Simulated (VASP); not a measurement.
# ThSi2: convergence with the SCF solver and k-mesh

A convergence test on ThSi2: the SCF solver and k-mesh. The series runs use LDA. The SCF solver tried: ALGO = Normal; ALGO = Fast; ALGO = VeryFast; ALGO = All; ALGO = Damped; AMIX = 0.1, BMIX = 0.01; AMIX = 0.8; IMIX = 1, AMIX = 0.2. The k-mesh tried: 2 2 2; 3 3 2; 4 4 3; 5 5 4; 6 6 5; 8 8 6; 10 10 8; 12 12 10. The start is a cell from a database of measured crystal structures.

Program: VASP 6.6.1. Level of theory: LDA; plane waves and PAW (Th, Si). Results are calculated unless marked as measured.

### Step 1. The structure

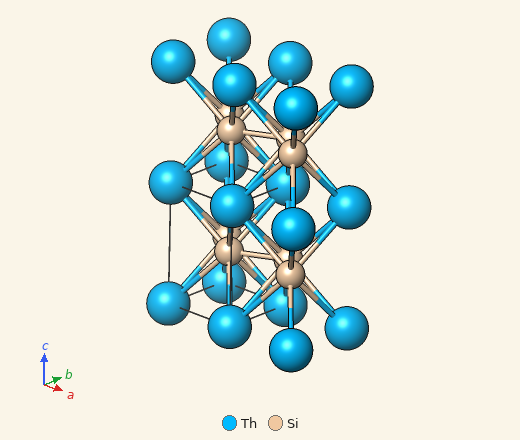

Start, viewed slightly off an axis; thorium blue, silicon light orange. 2×1×2 cells are drawn. Some periodic images of atoms are drawn too.

As a file:

```cif
data_structure
_symmetry_space_group_name_H-M 'P 1'
_symmetry_Int_Tables_number 1
_cell_length_a 3.9850
_cell_length_b 3.9850
_cell_length_c 4.2200
_cell_angle_alpha 90.000
_cell_angle_beta 90.000
_cell_angle_gamma 120.000
_cell_volume 58.04
loop_
_atom_site_label
_atom_site_type_symbol
_atom_site_fract_x
_atom_site_fract_y
_atom_site_fract_z
_atom_site_occupancy
Th1 Th 0.00000 0.00000 0.00000 1
Si2 Si 0.33333 0.66667 0.50000 1
Si3 Si 0.66667 0.33333 0.50000 1
```

### Step 2. SCF solver: ALGO = Normal

All solvers should reach one answer; they differ in cycles and robustness. LDA, the lowest rung, knows the local density alone.

Input file INCAR:

```
SYSTEM = ThSi2
PREC = Accurate
ENCUT = 400
EDIFF = 1E-06
NELM = 100
ISMEAR = -1
SIGMA = 0.05
LREAL = .FALSE.
ALGO = Normal
GGA = CA
NBANDS = 16
LASPH = .TRUE.
LORBIT = 11
LWAVE = .FALSE.
LCHARG = .FALSE.
KPAR = 4
ISIF = 2
```

Input file POSCAR:

```
ThSi2
1.0
    3.9850000000      0.0000000000      0.0000000000
   -1.9925000000      3.4511112341      0.0000000000
    0.0000000000      0.0000000000      4.2200000000
Th Si
1 2
Direct
    0.0000000000      0.0000000000      0.0000000000
    0.3333333333      0.6666666667      0.5000000000
    0.6666666667      0.3333333333      0.5000000000
```

Input file KPOINTS:

```
Automatic mesh
0
Gamma
7 7 5
0 0 0
```

Potentials, in the order of the species: Th and Si (PBE family, release 64).

Launch:

```sh
> mpirun -np 4 vasp_std
```

Log:

```text
[banner, memory and clock lines left out]
running    4 mpi-ranks, on    1 nodes
 distrk:  each k-point on    1 cores,    4 groups
 distr:  one band on    1 cores,    1 groups

 POSCAR found type information on POSCAR ThSi
 POSCAR found :  2 types and       3 ions
|                                                                             |
|               ----> ADVICE to this user running VASP <----                  |
|                                                                             |
|     You enforced a specific xc type in the INCAR file but a different       |
|     [... a line on the potential file left out ...]
|     I HOPE YOU KNOW WHAT YOU ARE DOING!                                     |
|                                                                             |

 LDA part: xc-table for (Slater(with rela. corr.)+CA(PZ))
 , standard interpolation
 POSCAR, INCAR and KPOINTS ok, starting setup
 FFT: planning ... GRIDC
 FFT: planning ... GRID_SOFT
 FFT: planning ... GRID
 WAVECAR not read
 entering main loop
       N       E                     dE             d eps       ncg     rms          rms(c)
DAV:   1     0.112609843339E+03    0.11261E+03   -0.74183E+03   768   0.946E+02
DAV:   2    -0.961962962050E+01   -0.12223E+03   -0.11914E+03   912   0.215E+02
DAV:   3    -0.231050682702E+02   -0.13485E+02   -0.12838E+02  1144   0.690E+01
DAV:   4    -0.236233133282E+02   -0.51825E+00   -0.51698E+00  1376   0.148E+01
DAV:   5    -0.236258539845E+02   -0.25407E-02   -0.25399E-02  1152   0.932E-01    0.295E+01
DAV:   6    -0.221606791106E+02    0.14652E+01   -0.51066E+00  1064   0.112E+01    0.213E+01
DAV:   7    -0.221301437284E+02    0.30535E-01   -0.20249E+00  1336   0.813E+00    0.978E+00
DAV:   8    -0.221119926827E+02    0.18151E-01   -0.10173E+00  1064   0.490E+00    0.228E+00
DAV:   9    -0.220833751845E+02    0.28617E-01   -0.30977E-01  1072   0.259E+00    0.599E-01
DAV:  10    -0.220820655481E+02    0.13096E-02   -0.10172E-02  1032   0.696E-01    0.705E-01
DAV:  11    -0.220818720968E+02    0.19345E-03   -0.29242E-03  1296   0.290E-01    0.439E-02
DAV:  12    -0.220818647198E+02    0.73769E-05   -0.60669E-05  1008   0.575E-02    0.113E-01
DAV:  13    -0.220818653602E+02   -0.64041E-06   -0.21289E-05  1264   0.261E-02    0.945E-02
DAV:  14    -0.220818645974E+02    0.76280E-06   -0.98448E-07   760   0.616E-03
   1 F= -.22081865E+02 E0= -.22071611E+02  d E =-.205066E-01
```

Run time: 11 s. Hardware: 4 MPI ranks of AMD EPYC 7R43, shared host; peak memory 0.46 GiB.

The logs omit lines about the potential files and the build; timing stands in the text.

Parts of OUTCAR (step 2):

```text
ion  position               nearest neighbor table
   1  0.000  0.000  0.000-   2 3.12   3 3.12   2 3.12   3 3.12   3 3.12   3 3.12   2 3.12   2 3.12
                             3 3.12   3 3.12   2 3.12   2 3.12
   2  0.333  0.667  0.500-   3 2.30   3 2.30   3 2.30   1 3.12   1 3.12   1 3.12   1 3.12   1 3.12
                             1 3.12
   3  0.667  0.333  0.500-   2 2.30   2 2.30   2 2.30   1 3.12   1 3.12   1 3.12   1 3.12   1 3.12
                             1 3.12

  LATTYP: Found a hexagonal cell.
 ALAT       =     3.9850000000
 C/A-ratio  =     1.0589711418

 Subroutine GETGRP returns: Found 24 space group operations
 (whereof 24 operations were pure point group operations)

The static configuration has the point symmetry D_6h.

 Found     24 irreducible k-points:

   k-points           NKPTS =     24   k-points in BZ     NKDIM =     24   number of bands    NBANDS=     16

   dimension x,y,z NGX =    28 NGY =   28 NGZ =   28
   dimension x,y,z NGXF=    56 NGYF=   56 NGZF=   56

   ENCUT  =  400.0 eV  29.40 Ry    5.42 a.u.   6.50  6.50  6.88*2*pi/ulx,y,z

   NELECT =      20.0000    total number of electrons

 k-points in reciprocal lattice and weights: Automatic mesh
   0.00000000  0.00000000  0.00000000       0.004
   0.14285714 -0.00000000  0.00000000       0.024
   0.28571429  0.00000000  0.00000000       0.024
   0.42857143 -0.00000000  0.00000000       0.024
   0.14285714  0.14285714  0.00000000       0.024
   0.28571429  0.14285714  0.00000000       0.049
   0.42857143  0.14285714  0.00000000       0.024
   0.28571429  0.28571429  0.00000000       0.024
   0.00000000  0.00000000  0.20000000       0.008
[...]
0.42857143  0.14285714  0.40000000       0.049
   0.28571429  0.28571429  0.40000000       0.049

 average (electrostatic) potential at core
       1 -55.6362       2 -79.6361       3 -79.6361

 E-fermi :   9.1545

 k-point     1 :       0.0000    0.0000    0.0000
  band No.  band energies     occupation
    ...
      6       5.6917      2.00000
      7       5.6917      2.00000
      8       6.7875      2.00000
      9       6.8959      2.00000
     10       7.6882      2.00000
     11       9.5457      0.00080
     12       9.5457      0.00080
     13      10.9509      0.00000
     14      10.9509      0.00000
     15      12.0327      0.00000
    ...

 k-point     2 :       0.1429   -0.0000    0.0000
  band No.  band energies     occupation
    ...
      6       4.3851      2.00000
      7       5.6775      2.00000
      8       6.6142      2.00000
      9       7.1078      2.00000
     10       8.5008      2.00000
     11       9.6142      0.00020
     12       9.7005      0.00004
     13      10.3381      0.00000
     14      10.8466      0.00000
     15      11.9870      0.00000
    ...

 k-point     3 :       0.2857    0.0000    0.0000
  band No.  band energies     occupation
    ...
      6       2.6407      2.00000
      7       5.5933      2.00000
      8       6.0720      2.00000
      9       6.8667      2.00000
     10       8.9639      1.95679
     11       9.3550      0.03560
     12      10.2972      0.00000
     13      10.6162      0.00000
     14      11.0634      0.00000
     15      11.9218      0.00000
    ...

  Total        2.0094981      2.0094981     -1.0511849      0.0000000     -0.0000000      0.0000000
  in kB       55.4751449     55.4751449    -29.0195030      0.0000000     -0.0000000      0.0000000
  external PRESSURE =      27.3102623 kB  Pullay stress =       0.0000000 kB

  energy-cutoff  :      400.00
  volume of cell :       58.04
      direct lattice vectors                 reciprocal lattice vectors
     3.985000000  0.000000000  0.000000000     0.250941029  0.144880871  0.000000000
    -1.992500000  3.451111234  0.000000000     0.000000000  0.289761741  0.000000000
     0.000000000  0.000000000  4.220000000     0.000000000  0.000000000  0.236966825

 POSITION                                       TOTAL-FORCE (eV/Angst)
 -----------------------------------------------------------------------------------
      0.00000      0.00000      0.00000         0.000000      0.000000     -0.000000
     -0.00000      2.30074      2.11000         0.000000      0.000000     -0.000000
      1.99250      1.15037      2.11000        -0.000000     -0.000000      0.000000
 -----------------------------------------------------------------------------------
    total drift:                               -0.000000      0.000000      0.000000

  FREE ENERGIE OF THE ION-ELECTRON SYSTEM (eV)
  ---------------------------------------------------
  free  energy   TOTEN  =       -22.0818645974 eV

  energy  without entropy=      -22.0613579739  energy(sigma->0) =      -22.07161129

 total charge
# of ion       s       p       d       f       tot
--------------------------------------------------
    1        2.101   5.811   1.120   0.459   9.491
    2        0.752   0.965   0.000   0.000   1.717
    3        0.752   0.965   0.000   0.000   1.717
--------------------------------------------------
tot          3.605   7.741   1.120   0.459  12.925

[... 3 further parts left out ...]
```

The k-mesh is coarse for a metal. The PAW data sets were made with PBE, a small mismatch for LDA.

Numbers from this step:

* SCF cycles: 14
* electrons: 20
* bands: 16
* irreducible k-points: 24
* symmetry operations: 24
* free energy (TOTEN): -22.08 eV
* energy at zero smearing: -22.07 eV
* Fermi energy: 9.155 eV
* pressure: 2.731 GPa
* metallic: yes

The series starts at -7.3572 eV an atom and 2.73 GPa, after 14 cycles in 11 s.

### Step 3. SCF solver: ALGO = Fast

Changes to INCAR since step 2:

```diff
@@ -8,3 +8,3 @@
 LREAL = .FALSE.
-ALGO = Normal
+ALGO = Fast
 GGA = CA
```

POSCAR is that of step 2.

KPOINTS is that of step 2.

Launch:

```sh
> mpirun -np 4 vasp_std
```

Log:

```text
[banner, memory and clock lines left out]
running    4 mpi-ranks, on    1 nodes
[...]
[... a notice as in an earlier step ...]

 LDA part: xc-table for (Slater(with rela. corr.)+CA(PZ))
 , standard interpolation
 POSCAR, INCAR and KPOINTS ok, starting setup
[...]
entering main loop
       N       E                     dE             d eps       ncg     rms          rms(c)
[... 5 cycles as in an earlier step ...]
RMM:   6    -0.221235359212E+02    0.15023E+01   -0.39710E+00   965   0.100E+01    0.228E+01
RMM:   7    -0.222570629773E+02   -0.13353E+00   -0.48476E+00  1119   0.101E+01    0.113E+01
RMM:   8    -0.223519625192E+02   -0.94900E-01   -0.45785E+00   994   0.114E+01    0.876E+00
RMM:   9    -0.220580543662E+02    0.29391E+00   -0.78419E-01   874   0.682E+00    0.148E+00
[...]
RMM:  26    -0.220818665631E+02    0.30609E-04   -0.13554E-04  1274   0.550E-02    0.331E-02
RMM:  27    -0.220818630946E+02    0.34685E-05   -0.37553E-05  1228   0.307E-02    0.191E-02
RMM:  28    -0.220818633019E+02   -0.20734E-06   -0.81210E-06  1012   0.156E-02
   1 F= -.22081863E+02 E0= -.22071615E+02  d E =-.204974E-01
```

The job ended after 23 s (4 MPI ranks; peak memory 0.48 GiB; 86 s of CPU time).

From OUTCAR (step 3):

```text
  Total        1.9830886      1.9830886     -1.0739851      0.0000000     -0.0000000      0.0000000
  in kB       54.7460736     54.7460736    -29.6489349      0.0000000     -0.0000000      0.0000000
  external PRESSURE =      26.6144041 kB  Pullay stress =       0.0000000 kB

 POSITION                                       TOTAL-FORCE (eV/Angst)
 -----------------------------------------------------------------------------------
      0.00000      0.00000      0.00000         0.000000      0.000000      0.000000
     -0.00000      2.30074      2.11000        -0.000000     -0.000000      0.000000
      1.99250      1.15037      2.11000         0.000000      0.000000      0.000000
 -----------------------------------------------------------------------------------
    total drift:                               -0.000000      0.000000      0.000000

  FREE ENERGIE OF THE ION-ELECTRON SYSTEM (eV)
  ---------------------------------------------------
  free  energy   TOTEN  =       -22.0818633019 eV

  energy  without entropy=      -22.0613659139  energy(sigma->0) =      -22.07161461

[... 2 parts as in an earlier step ...]

[... 1 further part left out ...]
[key lines of the parts left out:]
E-fermi :   9.1547
```

Against the first of the series the energy stays within 0.01 meV an atom; the pressure moves by -0.07 GPa, after 28 cycles in 23 s.

### Step 4. SCF solver: ALGO = VeryFast

Changes to INCAR since step 3:

```diff
@@ -8,3 +8,3 @@
 LREAL = .FALSE.
-ALGO = Fast
+ALGO = VeryFast
 GGA = CA
```

POSCAR is that of step 3.

KPOINTS is that of step 3.

Launch:

```sh
> mpirun -np 4 vasp_std
```

Log:

```text
[... set-up lines as in an earlier step ...]
 entering main loop
       N       E                     dE             d eps       ncg     rms          rms(c)
RMM:   1     0.114609307948E+03    0.11461E+03   -0.52288E+03   384   0.770E+02
RMM:   2     0.280878684911E+02   -0.86521E+02   -0.10457E+03   384   0.189E+02
RMM:   3    -0.502596886200E+01   -0.33114E+02   -0.32154E+02   384   0.103E+02
RMM:   4    -0.151602490339E+02   -0.10134E+02   -0.95290E+01   384   0.876E+01
[...]
RMM:  35    -0.220818583605E+02   -0.12186E-05   -0.12596E-05   821   0.138E-02    0.407E-03
RMM:  36    -0.220818593419E+02   -0.98138E-06   -0.10168E-05   789   0.124E-02    0.364E-03
RMM:  37    -0.220818601298E+02   -0.78791E-06   -0.82810E-06   776   0.114E-02
   1 F= -.22081860E+02 E0= -.22071611E+02  d E =-.204980E-01
```

The job ended after 26 s (4 MPI ranks; peak memory 0.48 GiB).

OUTCAR, selected parts (step 4):

```text
  Total        1.9919790      1.9919790     -1.0662960      0.0000000      0.0000000      0.0000000
  in kB       54.9915039     54.9915039    -29.4366652      0.0000000      0.0000000      0.0000000
  external PRESSURE =      26.8487809 kB  Pullay stress =       0.0000000 kB

 POSITION                                       TOTAL-FORCE (eV/Angst)
 -----------------------------------------------------------------------------------
      0.00000      0.00000      0.00000        -0.000000      0.000000     -0.000000
     -0.00000      2.30074      2.11000         0.000000     -0.000000     -0.000000
      1.99250      1.15037      2.11000        -0.000000      0.000000      0.000000
 -----------------------------------------------------------------------------------
    total drift:                               -0.000000      0.000000      0.000000

  FREE ENERGIE OF THE ION-ELECTRON SYSTEM (eV)
  ---------------------------------------------------
  free  energy   TOTEN  =       -22.0818601298 eV

  energy  without entropy=      -22.0613621309  energy(sigma->0) =      -22.07161113

[... 2 parts as in an earlier step ...]

[... 1 further part left out ...]
[key lines of the parts left out:]
E-fermi :   9.1547
```

Against the first of the series the energy stays within 0.01 meV an atom; the pressure moves by -0.05 GPa, after 37 cycles in 26 s.

### Step 5. SCF solver: ALGO = All

Changes to INCAR since step 4:

```diff
@@ -8,3 +8,3 @@
 LREAL = .FALSE.
-ALGO = VeryFast
+ALGO = All
 GGA = CA
```

POSCAR is that of step 4.

KPOINTS is that of step 4.

Launch:

```sh
> mpirun -np 4 vasp_std
```

Log:

```text
[... set-up lines as in an earlier step ...]
 entering main loop
       N       E                     dE             d eps       ncg     rms           ort
DAV:   1     0.112609843339E+03    0.11261E+03   -0.80002E+03   384   0.989E+02
DAV:   2    -0.961962962050E+01   -0.12223E+03   -0.11914E+03   384   0.215E+02
DAV:   3    -0.231050682702E+02   -0.13485E+02   -0.12838E+02   384   0.690E+01
DAV:   4    -0.236233133282E+02   -0.51825E+00   -0.51698E+00   384   0.148E+01
DAV:   5    -0.236258539845E+02   -0.25407E-02   -0.25399E-02   384   0.932E-01
SDA:   6    -0.194868126226E+02    0.41390E+01   -0.25399E-02   384   0.954E+01   0.000E+00
 gam= 0.000 g(H,U,f)=  0.794E+01 0.144E+01 0.165E+00 ort(H,U,f) = 0.000E+00 0.000E+00 0.000E+00
 gam= 0.000 trial= 0.400  step=  0.4712 mean=  0.4000
CGA:   7    -0.217181190665E+02   -0.22313E+01   -0.22478E+01   384   0.741E+00  -0.276E+00
 gam= 0.078 g(H,U,f)=  0.703E+00 0.366E-01 0.110E-02 ort(H,U,f) =-0.503E+00 0.216E+00 0.114E-01
 gam= 0.078 trial= 0.407  step=  0.7408 mean=  0.4071
[...]
gam= 0.335 trial= 0.654  step=  0.8503 mean=  0.6536
CGA:  17    -0.220818548502E+02   -0.10122E-04   -0.10122E-04   384   0.851E-05   0.620E-08
 gam= 0.357 g(H,U,f)=  0.750E-05 0.865E-06 0.149E-06 ort(H,U,f) = 0.838E-06-0.699E-06-0.133E-06
 gam= 0.357 trial= 0.673  step=  0.9474 mean=  0.6733
CGA:  18    -0.220818588835E+02   -0.40333E-05   -0.40342E-05   384   0.422E-05  -0.616E-08
 gam= 0.495 g(H,U,f)=  0.393E-05 0.261E-06 0.231E-07 ort(H,U,f) =-0.192E-06 0.168E-06 0.179E-07
 gam= 0.495 trial= 0.701  step=  1.0443 mean=  0.7007
CGA:  19    -0.220818610847E+02   -0.22012E-05   -0.21995E-05   384   0.230E-05   0.293E-08
 gam= 0.546 g(H,U,f)=  0.213E-05 0.167E-06 0.754E-08 ort(H,U,f) =-0.459E-07 0.343E-07 0.146E-07
 gam= 0.546 trial= 0.735  step=  1.0388 mean=  0.7351
CGA:  20    -0.220818622820E+02   -0.11972E-05   -0.11964E-05   384   0.117E-05   0.489E-08
 gam= 0.509 g(H,U,f)=  0.108E-05 0.751E-07 0.133E-07 ort(H,U,f) = 0.123E-06-0.100E-06-0.181E-07
 gam= 0.509 trial= 0.765  step=  1.1466 mean=  0.7654
CGA:  21    -0.220818629560E+02   -0.67408E-06   -0.67373E-06   384   0.721E-06   0.108E-08
 gam= 0.615 g(H,U,f)=  0.655E-06 0.605E-07 0.580E-08 ort(H,U,f) = 0.123E-07-0.106E-07-0.661E-09
 gam= 0.615 trial= 0.804  step=  1.2062 mean=  0.8036
 final diagonalization occupied
   1 F= -.22081863E+02 E0= -.22071614E+02  d E =-.204984E-01
```

The job ended after 14 s (4 MPI ranks; peak memory 0.5 GiB; 54 s of CPU time).

OUTCAR, selected parts (step 5):

```text
  Total        1.9902856      1.9902856     -1.0675515     -0.0000000     -0.0000000     -0.0000000
  in kB       54.9447563     54.9447563    -29.4713265     -0.0000000     -0.0000000     -0.0000000
  external PRESSURE =      26.8060620 kB  Pullay stress =       0.0000000 kB

 POSITION                                       TOTAL-FORCE (eV/Angst)
 -----------------------------------------------------------------------------------
      0.00000      0.00000      0.00000        -0.000000      0.000000     -0.000000
     -0.00000      2.30074      2.11000        -0.000000     -0.000000     -0.000000
      1.99250      1.15037      2.11000         0.000000      0.000000      0.000000
 -----------------------------------------------------------------------------------
    total drift:                               -0.000000      0.000000      0.000000

  FREE ENERGIE OF THE ION-ELECTRON SYSTEM (eV)
  ---------------------------------------------------
  free  energy   TOTEN  =       -22.0818629560 eV

  energy  without entropy=      -22.0613645629  energy(sigma->0) =      -22.07161376

[... 2 parts as in an earlier step ...]

[... 1 further part left out ...]
[key lines of the parts left out:]
E-fermi :   9.1546
```

Against the first of the series the energy stays within 0.01 meV an atom; the pressure moves by -0.05 GPa, after 21 cycles in 14 s.

(Continued in part 2 of 3.)

[Lines on the potential files, build, host, timing and source positions are cut from VASP's logs without a mark.]

[Logs are printed without paths, hosts, clocks, repeated set-up lines and the standing remarks that a program may print on its own settings, such as how far it seeks lower states.]

[Hosts, paths, dates, database ids (printed as entryN), source tags and the programs' standing remarks are cut or masked in the printed files.]

[A measured line is paired with the nearest computed mode of its activity, which favours agreement.]

[In band tables of VASP the shares of atoms and orbitals are scaled to a sum of 1 inside the atoms' spheres.]
